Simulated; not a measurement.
# AlB₂ (quartet): B3LYP, wB97M-V, B2PLYP over vertical spin and charge gaps, def2-QZVPP

Aim: run AlB₂ (quartet) with these functionals over vertical spin and charge gaps, and hold them against the top wave-function level at the same points.

Computed with an electronic-structure code, Gaussian basis. Level: def2-QZVPP, all electrons in the functionals, frozen cores in the correlation of double hybrids and RPA.

To be run: B3LYP, wB97M-V, B2PLYP, at charge 0, quartet; charge 0, doublet; charge 0, sextet; charge 1, triplet; charge 1, quintet.

3 further runs of the same task are left out: 1 that didn't finish, 2 set aside as unsound or not needed.

### 1 The geometry

The geometry is a PBE0/def2-TZVP stationary point (not a proven minimum).

3 atoms, charge 0, spin multiplicity 4.

Atoms are counted from 1 here; the program's logs count them from 0.

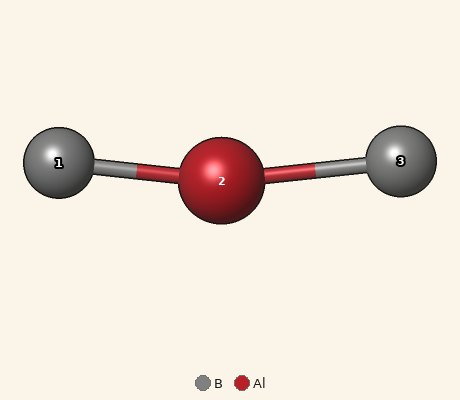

The structure; boron grey, aluminium red; atoms are numbered from 1 in the order of the file.

As a file:

| atom | x (Å) | y (Å) | z (Å) |
| --- | --- | --- | --- |
| B1 | 0.0000 | -0.0813 | -2.0468 |
| Al2 | 0.0000 | 0.1498 | -0.0693 |
| B3 | 0.0000 | -0.0686 | 2.1162 |

No dispersion term is added; wB97M-V holds VV10 nonlocal correlation. B3LYP takes the VWN-RPA correlation.

The geometry shown and the zero of energy belong to the point charge 0, quartet. The yardstick, UCCSD(T), and other wave-function levels (R restricted, U unrestricted, valence and pair active spaces) come from earlier runs.

### 2 B3LYP, charge 0, quartet

in.yaml

```yaml
crystal:
  periodic: [false, false, false]
  atoms:
    - {symbol: B, position_ang: [0.000000, -0.081258, -2.046822]}
    - {symbol: Al, position_ang: [0.000000, 0.149822, -0.069340]}
    - {symbol: B, position_ang: [0.000000, -0.068564, 2.116162]}
basis:
  gaussian: {orbitals: "def2-QZVPP.json"}
magnetization: {spin_polarized: true, initial_magnetization: 3}
hamiltonian: {xc: {name: B3LYP}}
```

Launch:

```
$ dft run in.yaml --threads 1 --pin off --events-out ev --progress --plain --max-ram 2393MiB
```

The program printed:

```text
Functional definition: B3LYP
  name "B3LYP"
  cite "Stephens, Devlin, Chabalowski & Frisch, J. Phys. Chem. 98, 11623 (1994) doi:10.1021/j100096a001"
  cite "Becke, Phys. Rev. A 38, 3098 (1988) doi:10.1103/PhysRevA.38.3098"
  cite "Lee, Yang & Parr, Phys. Rev. B 37, 785 (1988) doi:10.1103/PhysRevB.37.785"
  cite "Vosko, Wilk & Nusair, Can. J. Phys. 58, 1200 (1980) doi:10.1139/p80-159"
  parameter a0 = 0.2
  parameter ax = 0.72
  parameter ac = 0.81
  exchange = (1 - a0 - ax)*slater_x + ax*b88_x + a0*exact_x
  correlation = (1 - ac)*vwn_rpa_c + ac*lyp_c
768 factors; their error is unknown
mean field evaluation 1: about -7938.3564 eV, gradient 1.9e1 eV
mean field evaluation 2: about -7909.8266 eV, gradient 4.9e1 eV
mean field evaluation 4: about -7941.0372 eV, gradient 6.7e0 eV
mean field evaluation 8: about -7941.4932 eV, gradient 2.2e-1 eV
mean field evaluation 16: about -7941.5015 eV, gradient 9.8e-2 eV
mean field evaluation 32: about -7941.5058 eV, gradient 2.4e-1 eV
mean field -7941.51815880 eV, -291.8454093817 hartree, gradient 6.7e-6 eV, S^2 3.896144; 5 other end points of the search recorded, 0 dependent functions left out
reference -7941.51836917 eV, -291.8454171126 hartree; 13, 10 occupied and 171, 174 virtual orbitals, 768 factors
Total energy: -7941.51836917 eV, -291.8454171126 hartree
```

Wall time 23 s (1 thread of Arm Neoverse V2, shared host); peak memory 0.43 GiB.

From the report: ⟨S²⟩ of the determinant 3.896 (pure quartet: 3.75).

### 3 B3LYP, charge 0, doublet

Changes to in.yaml since step 2:

```diff
@@ -8,3 +8,3 @@
   gaussian: {orbitals: "def2-QZVPP.json"}
-magnetization: {spin_polarized: true, initial_magnetization: 3}
+magnetization: {spin_polarized: true, initial_magnetization: 1}
 hamiltonian: {xc: {name: B3LYP}}
```

Launched as before.

The program printed:

```text
Functional definition: B3LYP
  name "B3LYP"
  cite "Stephens, Devlin, Chabalowski & Frisch, J. Phys. Chem. 98, 11623 (1994) doi:10.1021/j100096a001"
  cite "Becke, Phys. Rev. A 38, 3098 (1988) doi:10.1103/PhysRevA.38.3098"
  cite "Lee, Yang & Parr, Phys. Rev. B 37, 785 (1988) doi:10.1103/PhysRevB.37.785"
  cite "Vosko, Wilk & Nusair, Can. J. Phys. 58, 1200 (1980) doi:10.1139/p80-159"
  parameter a0 = 0.2
  parameter ax = 0.72
  parameter ac = 0.81
  exchange = (1 - a0 - ax)*slater_x + ax*b88_x + a0*exact_x
  correlation = (1 - ac)*vwn_rpa_c + ac*lyp_c
768 factors; their error is unknown
mean field evaluation 1: about -7938.5969 eV, gradient 1.5e1 eV
mean field evaluation 2: about -7918.8324 eV, gradient 3.8e1 eV
mean field evaluation 4: about -7940.3715 eV, gradient 5.8e0 eV
mean field evaluation 8: about -7940.7244 eV, gradient 4.2e-1 eV
mean field evaluation 16: about -7941.4494 eV, gradient 5.3e-2 eV
mean field evaluation 32: about -7939.9405 eV, gradient 1.1e1 eV
mean field evaluation 64: about -7941.1628 eV, gradient 5.1e-6 eV
mean field evaluation 96: about -7941.1804 eV, gradient 1.0e-5 eV
mean field evaluation 128: about -7938.1588 eV, gradient 9.0e0 eV
mean field evaluation 160: about -7939.2791 eV, gradient 7.9e0 eV
mean field evaluation 192: about -7941.4293 eV, gradient 2.4e-1 eV
mean field evaluation 224: about -7941.3120 eV, gradient 3.0e-2 eV
mean field evaluation 256: about -7941.4479 eV, gradient 5.1e-2 eV
mean field evaluation 288: about -7941.1794 eV, gradient 5.1e-1 eV
mean field -7941.44958450 eV, -291.8428893226 hartree, gradient 2.9e-6 eV, S^2 2.050662; 17 other end points of the search recorded, 0 dependent functions left out
reference -7941.44979158 eV, -291.8428969327 hartree; 12, 11 occupied and 172, 173 virtual orbitals, 768 factors
Total energy: -7941.44979158 eV, -291.8428969327 hartree
```

Wall time 3.1 min (1 thread of Arm Neoverse V2, shared host); peak memory 0.53 GiB.

From the report: ⟨S²⟩ of the determinant 2.051 (pure doublet: 0.75). The determinant is far from a pure spin state, so its energy mixes those of several spin states (harmless only where they are near-degenerate, as at dissociation).

From charge 0, quartet: +6.6 kJ/mol.

### 4 B3LYP, charge 0, sextet

Changes to in.yaml since step 3:

```diff
@@ -8,3 +8,3 @@
   gaussian: {orbitals: "def2-QZVPP.json"}
-magnetization: {spin_polarized: true, initial_magnetization: 1}
+magnetization: {spin_polarized: true, initial_magnetization: 5}
 hamiltonian: {xc: {name: B3LYP}}
```

Same command.

The program printed:

```text
Functional definition: B3LYP
  name "B3LYP"
  cite "Stephens, Devlin, Chabalowski & Frisch, J. Phys. Chem. 98, 11623 (1994) doi:10.1021/j100096a001"
  cite "Becke, Phys. Rev. A 38, 3098 (1988) doi:10.1103/PhysRevA.38.3098"
  cite "Lee, Yang & Parr, Phys. Rev. B 37, 785 (1988) doi:10.1103/PhysRevB.37.785"
  cite "Vosko, Wilk & Nusair, Can. J. Phys. 58, 1200 (1980) doi:10.1139/p80-159"
  parameter a0 = 0.2
  parameter ax = 0.72
  parameter ac = 0.81
  exchange = (1 - a0 - ax)*slater_x + ax*b88_x + a0*exact_x
  correlation = (1 - ac)*vwn_rpa_c + ac*lyp_c
768 factors; their error is unknown
mean field evaluation 1: about -7939.0473 eV, gradient 1.5e1 eV
mean field evaluation 2: about -7935.6566 eV, gradient 2.2e1 eV
mean field evaluation 4: about -7940.8049 eV, gradient 1.9e0 eV
mean field evaluation 8: about -7940.8503 eV, gradient 1.4e-1 eV
mean field evaluation 16: about -7940.8505 eV, gradient 3.3e-4 eV
mean field evaluation 32: about -7940.8395 eV, gradient 9.9e-7 eV
mean field evaluation 64: about -7940.7088 eV, gradient 1.6e0 eV
mean field -7940.85054373 eV, -291.8208749802 hartree, gradient 8.2e-6 eV, S^2 8.753783; 8 other end points of the search recorded, 0 dependent functions left out
reference -7940.85075885 eV, -291.8208828857 hartree; 14, 9 occupied and 170, 175 virtual orbitals, 768 factors
Total energy: -7940.85075885 eV, -291.8208828857 hartree
```

Wall time 34 s (1 thread of Arm Neoverse V2, shared host); peak memory 0.45 GiB.

From the report: ⟨S²⟩ of the determinant 8.754 (pure sextet: 8.75).

From charge 0, quartet: +64.4 kJ/mol.

### 5 B3LYP, charge 1, triplet

Changes to in.yaml since step 4:

```diff
@@ -8,3 +8,4 @@
   gaussian: {orbitals: "def2-QZVPP.json"}
-magnetization: {spin_polarized: true, initial_magnetization: 5}
+total_charge: 1
+magnetization: {spin_polarized: true, initial_magnetization: 2}
 hamiltonian: {xc: {name: B3LYP}}
```

Launched as before.

The program printed:

```text
Functional definition: B3LYP
  name "B3LYP"
  cite "Stephens, Devlin, Chabalowski & Frisch, J. Phys. Chem. 98, 11623 (1994) doi:10.1021/j100096a001"
  cite "Becke, Phys. Rev. A 38, 3098 (1988) doi:10.1103/PhysRevA.38.3098"
  cite "Lee, Yang & Parr, Phys. Rev. B 37, 785 (1988) doi:10.1103/PhysRevB.37.785"
  cite "Vosko, Wilk & Nusair, Can. J. Phys. 58, 1200 (1980) doi:10.1139/p80-159"
  parameter a0 = 0.2
  parameter ax = 0.72
  parameter ac = 0.81
  exchange = (1 - a0 - ax)*slater_x + ax*b88_x + a0*exact_x
  correlation = (1 - ac)*vwn_rpa_c + ac*lyp_c
768 factors; their error is unknown
mean field evaluation 1: about -7931.3107 eV, gradient 1.6e1 eV
mean field evaluation 2: about -7906.5525 eV, gradient 4.3e1 eV
mean field evaluation 4: about -7933.5679 eV, gradient 3.1e0 eV
mean field evaluation 8: about -7933.7332 eV, gradient 3.5e-1 eV
mean field evaluation 16: about -7933.8204 eV, gradient 1.8e-1 eV
mean field evaluation 32: about -7933.1897 eV, gradient 2.9e0 eV
mean field evaluation 64: about -7933.0526 eV, gradient 2.0e-3 eV
mean field evaluation 96: about -7933.8172 eV, gradient 5.5e-2 eV
mean field evaluation 128: about -7933.5730 eV, gradient 1.1e0 eV
mean field -7933.82498234 eV, -291.5626903614 hartree, gradient 6.0e-6 eV, S^2 2.457889; 6 other end points of the search recorded, 0 dependent functions left out
reference -7933.82522007 eV, -291.5626990977 hartree; 12, 10 occupied and 172, 174 virtual orbitals, 768 factors
Total energy: -7933.82522007 eV, -291.5626990977 hartree
```

It took 2.4 min on 1 thread of Arm Neoverse V2, shared host; peak memory 0.53 GiB.

From the report: ⟨S²⟩ of the determinant 2.458 (pure triplet: 2.00).

From charge 0, quartet: +742.3 kJ/mol.

### 6 B3LYP, charge 1, quintet

Changes to in.yaml since step 5:

```diff
@@ -9,3 +9,3 @@
 total_charge: 1
-magnetization: {spin_polarized: true, initial_magnetization: 2}
+magnetization: {spin_polarized: true, initial_magnetization: 4}
 hamiltonian: {xc: {name: B3LYP}}
```

Same command.

The program printed:

```text
Functional definition: B3LYP
  name "B3LYP"
  cite "Stephens, Devlin, Chabalowski & Frisch, J. Phys. Chem. 98, 11623 (1994) doi:10.1021/j100096a001"
  cite "Becke, Phys. Rev. A 38, 3098 (1988) doi:10.1103/PhysRevA.38.3098"
  cite "Lee, Yang & Parr, Phys. Rev. B 37, 785 (1988) doi:10.1103/PhysRevB.37.785"
  cite "Vosko, Wilk & Nusair, Can. J. Phys. 58, 1200 (1980) doi:10.1139/p80-159"
  parameter a0 = 0.2
  parameter ax = 0.72
  parameter ac = 0.81
  exchange = (1 - a0 - ax)*slater_x + ax*b88_x + a0*exact_x
  correlation = (1 - ac)*vwn_rpa_c + ac*lyp_c
768 factors; their error is unknown
mean field evaluation 1: about -7929.1333 eV, gradient 2.2e1 eV
mean field evaluation 2: about -7890.0969 eV, gradient 5.8e1 eV
mean field evaluation 4: about -7933.1150 eV, gradient 6.0e0 eV
mean field evaluation 8: about -7933.4578 eV, gradient 1.5e-1 eV
mean field evaluation 16: about -7933.4612 eV, gradient 2.7e-3 eV
mean field evaluation 32: about -7933.2882 eV, gradient 2.5e0 eV
mean field evaluation 64: about -7933.4891 eV, gradient 8.0e-3 eV
mean field -7933.49042094 eV, -291.5503954567 hartree, gradient 8.0e-6 eV, S^2 6.004134; 5 other end points of the search recorded, 0 dependent functions left out
reference -7933.49065867 eV, -291.5504041929 hartree; 13, 9 occupied and 171, 175 virtual orbitals, 768 factors
Total energy: -7933.49065867 eV, -291.5504041929 hartree
```

Run time: 66 s. Hardware: 1 thread of Arm Neoverse V2, shared host; peak memory 0.44 GiB.

From the report: ⟨S²⟩ of the determinant 6.004 (pure quintet: 6.00).

From charge 0, quartet: +774.6 kJ/mol.

### 7 wB97M-V, charge 0, quartet

Changes to in.yaml since step 6:

```diff
@@ -8,4 +8,4 @@
   gaussian: {orbitals: "def2-QZVPP.json"}
-total_charge: 1
-magnetization: {spin_polarized: true, initial_magnetization: 4}
-hamiltonian: {xc: {name: B3LYP}}
+magnetization: {spin_polarized: true, initial_magnetization: 3}
+hamiltonian: {xc: {name: wB97M-V}}
+output: {orbitals: {seedname: orbitals}}
```

The command is unchanged.

The program printed:

```text
Functional definition: wB97M-V
  name "wB97M-V"
  cite "Mardirossian & Head-Gordon, J. Chem. Phys. 144, 214110 (2016) doi:10.1063/1.4952647"
  cite "Becke, J. Chem. Phys. 107, 8554 (1997) doi:10.1063/1.475007"
  cite "Vydrov & Van Voorhis, J. Chem. Phys. 133, 244103 (2010) doi:10.1063/1.3521275"
  # Of w^i u^j: cxij and so on, Table III.
  parameter omega = 0.3/bohr
  parameter cx = 0.15
  parameter cx01 = 1.007
  parameter cx10 = 0.259
  parameter css00 = 0.443
  parameter css04 = -1.437
  parameter css10 = -4.535
  parameter css20 = -3.390
  parameter css43 = 4.278
  parameter cos00 = 1.000
  parameter cos10 = 1.358
  parameter cos20 = 2.924
  parameter cos21 = -8.812
  parameter cos60 = -1.390
  parameter cos61 = 9.142
  parameter b = 6.0
  parameter c = 0.01
  gx(w, u) = 1 - cx + cx01*u + cx10*w
  gss(w, u) = css00 + css04*u^4 + css10*w + css20*w^2 + css43*w^4*u^3
  gos(w, u) = cos00 + cos10*w + (cos20 + cos21*u)*w^2 + (cos60 + cos61*u)*w^6
  exchange = spin_sum(e_x_unif_sr(omega)*gx(b97_w, b97_u_x)) + cx*exact_x_sr(omega) + exact_x_lr(omega)
  correlation = spin_sum(e_c_pw_mod_same_spin*gss(b97_w, b97_u_same))
      + integral(e_c_pw_mod_opposite_spin*gos(b97_w_opposite, b97_u_opposite)) + vv10(b, c)
744 factors; their error is unknown
214 factors; integrals over basis functions are off by at most 2.5e-5 eV
mean field evaluation 1: about -7938.0094 eV, gradient 1.1e1 eV
mean field evaluation 2: about -7937.1376 eV, gradient 1.5e1 eV
mean field evaluation 4: about -7939.2584 eV, gradient 1.1e0 eV
mean field evaluation 8: about -7939.4794 eV, gradient 4.3e-1 eV
mean field evaluation 16: about -7939.5035 eV, gradient 1.5e-2 eV
mean field evaluation 32: about -7939.5036 eV, gradient 5.3e-5 eV
mean field -7939.50361250 eV, -291.7713761707 hartree, gradient 1.3e-5 eV, S^2 3.757184; 6 other end points of the search recorded, 0 dependent functions left out
reference -7939.50365750 eV, -291.7713778242 hartree; 13, 10 occupied and 171, 174 virtual orbitals, 744 factors
Total energy: -7939.50365750 eV, -291.7713778242 hartree
```

Run time: 68 s. Hardware: 1 thread of Arm Neoverse V2, shared host; peak memory 0.57 GiB.

From the report: ⟨S²⟩ of the determinant 3.757 (pure quartet: 3.75).

### 8 wB97M-V, charge 0, doublet

Changes to in.yaml since step 7:

```diff
@@ -8,3 +8,3 @@
   gaussian: {orbitals: "def2-QZVPP.json"}
-magnetization: {spin_polarized: true, initial_magnetization: 3}
+magnetization: {spin_polarized: true, initial_magnetization: 1}
 hamiltonian: {xc: {name: wB97M-V}}
```

Same command.

The program printed:

```text
Functional definition: wB97M-V
  name "wB97M-V"
  cite "Mardirossian & Head-Gordon, J. Chem. Phys. 144, 214110 (2016) doi:10.1063/1.4952647"
  cite "Becke, J. Chem. Phys. 107, 8554 (1997) doi:10.1063/1.475007"
  cite "Vydrov & Van Voorhis, J. Chem. Phys. 133, 244103 (2010) doi:10.1063/1.3521275"
  # Of w^i u^j: cxij and so on, Table III.
  parameter omega = 0.3/bohr
  parameter cx = 0.15
  parameter cx01 = 1.007
  parameter cx10 = 0.259
  parameter css00 = 0.443
  parameter css04 = -1.437
  parameter css10 = -4.535
  parameter css20 = -3.390
  parameter css43 = 4.278
  parameter cos00 = 1.000
  parameter cos10 = 1.358
  parameter cos20 = 2.924
  parameter cos21 = -8.812
  parameter cos60 = -1.390
  parameter cos61 = 9.142
  parameter b = 6.0
  parameter c = 0.01
  gx(w, u) = 1 - cx + cx01*u + cx10*w
  gss(w, u) = css00 + css04*u^4 + css10*w + css20*w^2 + css43*w^4*u^3
  gos(w, u) = cos00 + cos10*w + (cos20 + cos21*u)*w^2 + (cos60 + cos61*u)*w^6
  exchange = spin_sum(e_x_unif_sr(omega)*gx(b97_w, b97_u_x)) + cx*exact_x_sr(omega) + exact_x_lr(omega)
  correlation = spin_sum(e_c_pw_mod_same_spin*gss(b97_w, b97_u_same))
      + integral(e_c_pw_mod_opposite_spin*gos(b97_w_opposite, b97_u_opposite)) + vv10(b, c)
744 factors; their error is unknown
214 factors; integrals over basis functions are off by at most 2.5e-5 eV
mean field evaluation 1: about -7936.4321 eV, gradient 1.2e1 eV
mean field evaluation 2: about -7926.7425 eV, gradient 3.6e1 eV
mean field evaluation 4: about -7937.8311 eV, gradient 9.8e-1 eV
mean field evaluation 8: about -7937.8348 eV, gradient 5.0e-1 eV
mean field evaluation 16: about -7939.2385 eV, gradient 2.3e-3 eV
mean field evaluation 32: about -7939.2400 eV, gradient 2.2e-2 eV
mean field evaluation 64: about -7938.9304 eV, gradient 1.2e-1 eV
mean field evaluation 96: about -7938.9330 eV, gradient 2.7e-1 eV
mean field evaluation 128: about -7939.2370 eV, gradient 6.5e-2 eV
mean field evaluation 160: about -7937.5542 eV, gradient 5.0e0 eV
mean field evaluation 192: about -7938.9933 eV, gradient 2.0e-1 eV
mean field evaluation 224: about -7939.1426 eV, gradient 7.1e-2 eV
mean field -7939.24197400 eV, -291.7617611329 hartree, gradient 4.9e-6 eV, S^2 2.401935; 13 other end points of the search recorded, 0 dependent functions left out
reference -7939.24201866 eV, -291.7617627742 hartree; 12, 11 occupied and 172, 173 virtual orbitals, 744 factors
Total energy: -7939.24201866 eV, -291.7617627742 hartree
```

It took 9.8 min on 1 thread of Arm Neoverse V2, shared host; peak memory 0.71 GiB.

From the report: ⟨S²⟩ of the determinant 2.402 (pure doublet: 0.75). The determinant is far from a pure spin state, so its energy mixes those of several spin states (harmless only where they are near-degenerate, as at dissociation).

From charge 0, quartet: +25.2 kJ/mol.

### 9 wB97M-V, charge 0, sextet

Changes to in.yaml since step 8:

```diff
@@ -8,3 +8,3 @@
   gaussian: {orbitals: "def2-QZVPP.json"}
-magnetization: {spin_polarized: true, initial_magnetization: 1}
+magnetization: {spin_polarized: true, initial_magnetization: 5}
 hamiltonian: {xc: {name: wB97M-V}}
```

Launched as before.

The program printed:

```text
Functional definition: wB97M-V
  name "wB97M-V"
  cite "Mardirossian & Head-Gordon, J. Chem. Phys. 144, 214110 (2016) doi:10.1063/1.4952647"
  cite "Becke, J. Chem. Phys. 107, 8554 (1997) doi:10.1063/1.475007"
  cite "Vydrov & Van Voorhis, J. Chem. Phys. 133, 244103 (2010) doi:10.1063/1.3521275"
  # Of w^i u^j: cxij and so on, Table III.
  parameter omega = 0.3/bohr
  parameter cx = 0.15
  parameter cx01 = 1.007
  parameter cx10 = 0.259
  parameter css00 = 0.443
  parameter css04 = -1.437
  parameter css10 = -4.535
  parameter css20 = -3.390
  parameter css43 = 4.278
  parameter cos00 = 1.000
  parameter cos10 = 1.358
  parameter cos20 = 2.924
  parameter cos21 = -8.812
  parameter cos60 = -1.390
  parameter cos61 = 9.142
  parameter b = 6.0
  parameter c = 0.01
  gx(w, u) = 1 - cx + cx01*u + cx10*w
  gss(w, u) = css00 + css04*u^4 + css10*w + css20*w^2 + css43*w^4*u^3
  gos(w, u) = cos00 + cos10*w + (cos20 + cos21*u)*w^2 + (cos60 + cos61*u)*w^6
  exchange = spin_sum(e_x_unif_sr(omega)*gx(b97_w, b97_u_x)) + cx*exact_x_sr(omega) + exact_x_lr(omega)
  correlation = spin_sum(e_c_pw_mod_same_spin*gss(b97_w, b97_u_same))
      + integral(e_c_pw_mod_opposite_spin*gos(b97_w_opposite, b97_u_opposite)) + vv10(b, c)
744 factors; their error is unknown
214 factors; integrals over basis functions are off by at most 2.5e-5 eV
mean field evaluation 1: about -7937.7561 eV, gradient 9.9e0 eV
mean field evaluation 2: about -7938.4785 eV, gradient 5.3e0 eV
mean field evaluation 4: about -7938.8109 eV, gradient 8.0e-1 eV
mean field evaluation 8: about -7938.8398 eV, gradient 1.1e-1 eV
mean field evaluation 16: about -7938.8428 eV, gradient 2.2e-3 eV
mean field evaluation 32: about -7938.8428 eV, gradient 7.7e-6 eV
mean field -7938.84281470 eV, -291.7470922994 hartree, gradient 7.7e-6 eV, S^2 8.752025; 5 other end points of the search recorded, 0 dependent functions left out
reference -7938.84285838 eV, -291.7470939046 hartree; 14, 9 occupied and 170, 175 virtual orbitals, 744 factors
Total energy: -7938.84285838 eV, -291.7470939046 hartree
```

It took 65 s on 1 thread of Arm Neoverse V2, shared host; peak memory 0.57 GiB.

From the report: ⟨S²⟩ of the determinant 8.752 (pure sextet: 8.75).

From charge 0, quartet: +63.8 kJ/mol.

### 10 wB97M-V, charge 1, triplet

Changes to in.yaml since step 9:

```diff
@@ -8,3 +8,4 @@
   gaussian: {orbitals: "def2-QZVPP.json"}
-magnetization: {spin_polarized: true, initial_magnetization: 5}
+total_charge: 1
+magnetization: {spin_polarized: true, initial_magnetization: 2}
 hamiltonian: {xc: {name: wB97M-V}}
```

Same command.

The program printed:

```text
Functional definition: wB97M-V
  name "wB97M-V"
  cite "Mardirossian & Head-Gordon, J. Chem. Phys. 144, 214110 (2016) doi:10.1063/1.4952647"
  cite "Becke, J. Chem. Phys. 107, 8554 (1997) doi:10.1063/1.475007"
  cite "Vydrov & Van Voorhis, J. Chem. Phys. 133, 244103 (2010) doi:10.1063/1.3521275"
  # Of w^i u^j: cxij and so on, Table III.
  parameter omega = 0.3/bohr
  parameter cx = 0.15
  parameter cx01 = 1.007
  parameter cx10 = 0.259
  parameter css00 = 0.443
  parameter css04 = -1.437
  parameter css10 = -4.535
  parameter css20 = -3.390
  parameter css43 = 4.278
  parameter cos00 = 1.000
  parameter cos10 = 1.358
  parameter cos20 = 2.924
  parameter cos21 = -8.812
  parameter cos60 = -1.390
  parameter cos61 = 9.142
  parameter b = 6.0
  parameter c = 0.01
  gx(w, u) = 1 - cx + cx01*u + cx10*w
  gss(w, u) = css00 + css04*u^4 + css10*w + css20*w^2 + css43*w^4*u^3
  gos(w, u) = cos00 + cos10*w + (cos20 + cos21*u)*w^2 + (cos60 + cos61*u)*w^6
  exchange = spin_sum(e_x_unif_sr(omega)*gx(b97_w, b97_u_x)) + cx*exact_x_sr(omega) + exact_x_lr(omega)
  correlation = spin_sum(e_c_pw_mod_same_spin*gss(b97_w, b97_u_same))
      + integral(e_c_pw_mod_opposite_spin*gos(b97_w_opposite, b97_u_opposite)) + vv10(b, c)
744 factors; their error is unknown
214 factors; integrals over basis functions are off by at most 2.5e-5 eV
mean field evaluation 1: about -7929.5109 eV, gradient 1.2e1 eV
mean field evaluation 2: about -7924.8835 eV, gradient 2.6e1 eV
mean field evaluation 4: about -7931.0049 eV, gradient 1.1e0 eV
mean field evaluation 8: about -7931.2312 eV, gradient 1.0e0 eV
mean field evaluation 16: about -7931.9469 eV, gradient 9.6e-3 eV
mean field evaluation 32: about -7931.9468 eV, gradient 7.9e-4 eV
mean field -7931.94690239 eV, -291.4936721960 hartree, gradient 8.7e-6 eV, S^2 2.030217; 4 other end points of the search recorded, 0 dependent functions left out
reference -7931.94695533 eV, -291.4936741415 hartree; 12, 10 occupied and 172, 174 virtual orbitals, 744 factors
Total energy: -7931.94695533 eV, -291.4936741415 hartree
```

It took 1.7 min on 1 thread of Arm Neoverse V2, shared host; peak memory 0.58 GiB.

From the report: ⟨S²⟩ of the determinant 2.030 (pure triplet: 2.00).

From charge 0, quartet: +729.1 kJ/mol.

(Part 1 of 2 ends here.)
